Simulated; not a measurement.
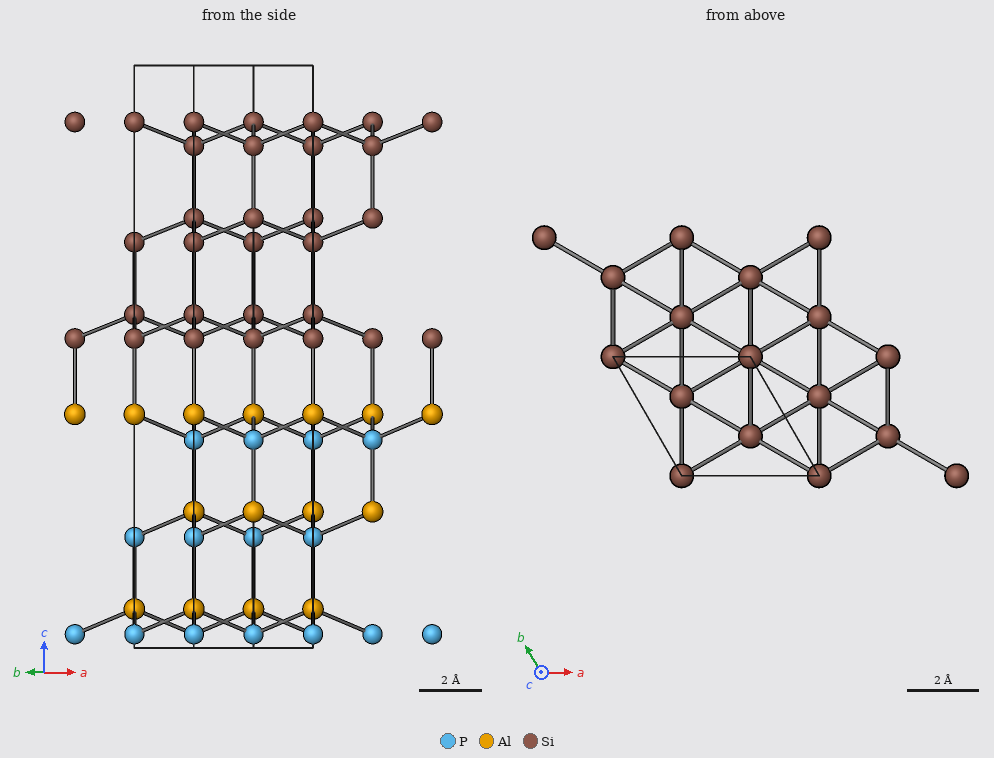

A ball-and-stick picture of a periodic stack of two materials, seen from the side and from above; the box is the simulation cell in a reduced setting, and 2×2 cells are drawn in the plane (a layer on the cell's face shows at both ends).

Question: Which materials form the stack, and in what orientation?

Answer: AlP (1 1 1) (F-43m, 6 atoms) and Si (1 1 1) (Fd-3m, 6 atoms).

Question: Give the in-plane cell and the period of the stack.

Answer: The in-plane vectors are 3.89 and 3.89 Å long, those of AlP, to which Si is strained; the stack repeats after 19.0 Å.

The atoms and the stacking vector were relaxed with DFT PBE, scalar-relativistic, plane waves, PAW, the in-plane cell held. The two parents, named as they started, are listed structures, not always the stable forms, and thin layers can change their stacking on relaxation.

The PBE cell relaxation behind this (12 atoms in its input) took 1.7 min of wall time on one thread of Intel Xeon 6975P-C (Granite Rapids), with a peak memory of 0.73 GiB. The host was shared, so the time is rough. The program was a development build.
